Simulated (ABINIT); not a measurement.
# Bands of MoS₂ along high-symmetry lines

MoS₂ (space group P6₃/mmc, No. 194), a = 3.169 Å and c = 12.324 Å. The plot shows bands calculated in ABINIT with the LDA functional (a plane-wave cutoff of 980 eV). Dots are the computed points. Zero is the top of the valence band.

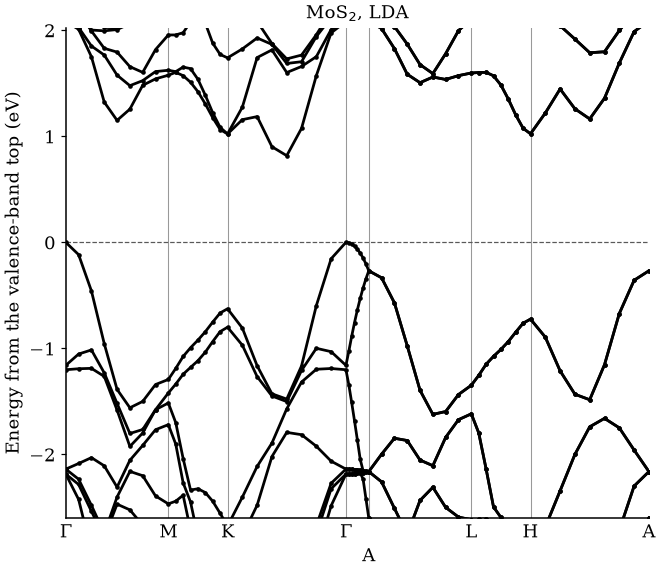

## Read from the plot

1. Where on the path is the highest filled state?
2. Where is the bottom of the conduction band?
3. Is the gap on this path direct, and how large is it?

## Answers

1. At Γ.
2. Between Γ and K (about 50 % of the way from Γ).
3. Indirect, 0.82 eV; the smallest vertical gap is 1.65 eV.

Gaps from LDA tend to fall short of measured ones, often by a third or more. Spin–orbit coupling isn't included.

Wall times in the study that this comes from, which may hold more runs than are used here (ABINIT, LDA, MoS2, 6 atoms, cutoff 36 Ha), all on 4 MPI ranks of Arm Neoverse V1, shared host:

| run | k-mesh | wall time |
| --- | --- | --- |
| SCF | 6×6×2 | 47 s |
| bands | – | 97 s |

Each time is that of one step. Some steps read the files of earlier runs, which need not all be listed here.
